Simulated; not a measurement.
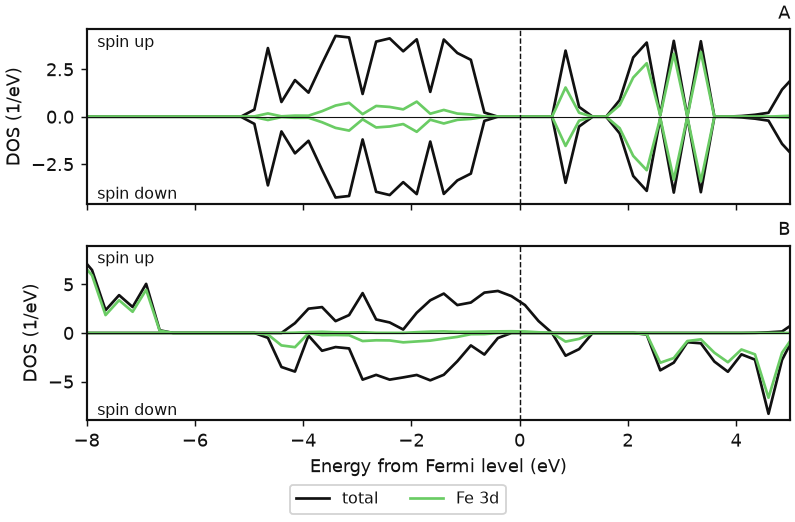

Spin-resolved densities of states of KFeS2, space group C2/c (No. 15), 8 atoms in the cell, a database entry, rescaled, in two magnetic states on the same cell (spin down negative; each from its own Fermi level). Computed with an electronic-structure code: DFT with r2SCAN, PAW plane waves, Ueff = 6.97 eV on Fe d, spin-polarised, 3×3×4 k mesh, 500 eV cutoff.

Question: Which panel is which state: antiferromagnetic and ferromagnetic?

Answer: A is antiferromagnetic (net moment 0.0 μB, local moments 8.5 μB in all, gap 1.28 eV); B is ferromagnetic (net moment 8.0 μB, local moments 8.4 μB in all, half-metal). Unequal spin channels mark a net moment; equal ones mean that moments cancel or are absent.

Question: Which of these states is lowest in energy?

Answer: The antiferromagnetic one; the ferromagnetic state lies 49 meV an atom higher. Other orders weren't compared here.

Timing: of two timed runs behind this (inputs of 8 atoms), the shorter took 4.9 min of wall time and the longer 6.7 min, on one thread (processor not recorded). The program was a development build.
